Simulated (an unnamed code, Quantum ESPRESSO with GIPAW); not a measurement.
# Second-order quadrupolar lines: ¹⁷O in Li₂Si₂O₅

Li₂Si₂O₅ in the orthorhombic space group Ccc2. Shieldings were computed by the GIPAW method with PBEsol in Quantum ESPRESSO, after the atoms had been relaxed in the given cell. The field gradients at the nuclei come from a PBEsol calculation by the unnamed code on the same atoms. ¹⁷O has spin 5/2. Drawn is its central transition under fast spinning, to second order in the quadrupolar coupling, with 2.3 ppm of broadening; dotted lines mark the isotropic shifts.

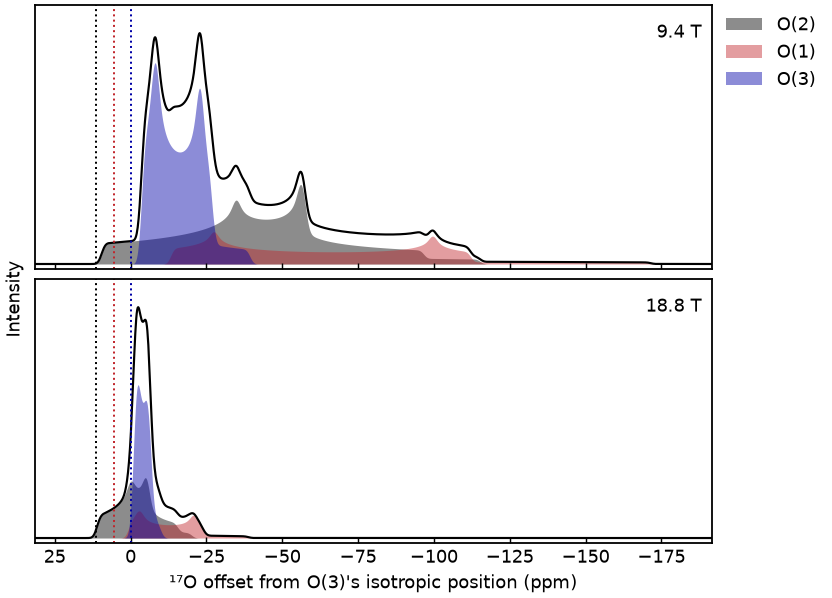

```
site                             neighbours  atoms in the computed cell  offset (ppm)  C_Q (MHz)     η
O(2)        the bridge Si–O–Si (angle 129°)                           4          11.5       4.82  0.65
O(1)        the bridge Si–O–Si (angle 159°)                           2           5.4       5.88  0.14
O(3)  one Si and three Li at 1.59 to 1.93 Å                           4           0.0       2.77  0.20
```

The steps and horns of the line aren't separate sites; they belong to crystallites turned differently against the field. In silica, couplings of ¹⁷O computed this way come out about a tenth above measured ones. The second-order effect pulls the line to the right of its isotropic position, the centre of gravity of O(1) by 71.0 ppm at 9.4 T and by 17.7 ppm at 18.8 T. In ppm it falls with the square of the field, so the width shrinks by the same factor, 4.0. O(1) has the larger coupling and therefore the broader line of the set.

Wall times in the study that this comes from, which may hold more runs than are used here (PBEsol, Li2Si2O5, 18 atoms), on shared hosts:

| program | run | k-mesh | cutoff | hardware | wall time |
| --- | --- | --- | --- | --- | --- |
| unnamed code | SCF and fields at the nuclei | 3×3×4 | 420 eV | 4 threads of Arm Neoverse V1 | 3 s |

Each time is that of one step. Some steps read the files of earlier runs, which need not all be listed here.

[This study's Quantum ESPRESSO runs used a patched development version (8.0dev).]
